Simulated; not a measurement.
# Vibrational spectrum of crystalline RbH

RbH, cubic, space group Fm3̄m (No. 225), with a = 5.786 Å. Frequencies computed with LDA by density-functional perturbation theory on 3 × 3 × 3 wavevectors (a plane-wave cutoff of 420 eV and 9 × 9 × 9 k-points), at the computed lattice constants. The density of states beside it is slightly smoothed.

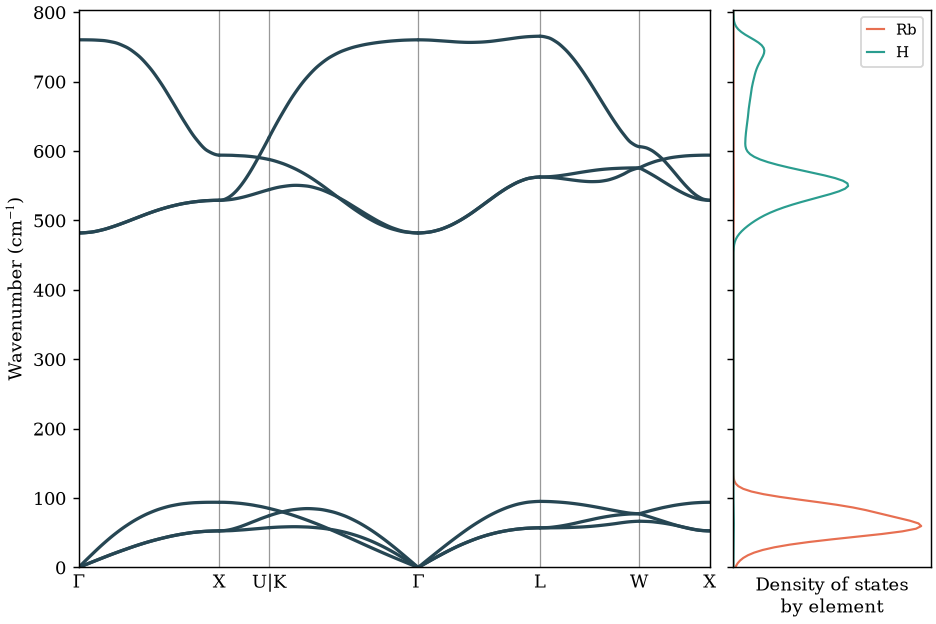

With two atoms in the primitive cell there are six branches, three of them acoustic. A gap from 95.2 to 482 cm⁻¹ parts the acoustic from the optical branches. Under the gap Rb carries nearly 100 % of the kinetic energy, over it H carries nearly 100 %. Along Γ–X, for example, the two lowest branches coincide: they are the transverse acoustic pair, which reaches 52.7 cm⁻¹ at X. At 300 K the thermal energy kT corresponds to 209 cm⁻¹; the harmonic heat capacity then reaches 76 % of the classical 3R per mole of atoms. The zero-point energy comes to 61 meV per atom. The LO–TO splitting is included. It puts the highest mode at Γ, approached from X, at 760 cm⁻¹; without it all modes there would lie at 482 cm⁻¹ or below.

Run time: 63 s on 2 threads of Intel Xeon Platinum 8259CL at 2.50GHz (Skylake/Cascade Lake), shared host (DFPT phonons, LDA, RbH, 2 atoms, k-mesh 9×9×9, cutoff 420 eV, q-mesh 3×3×3).
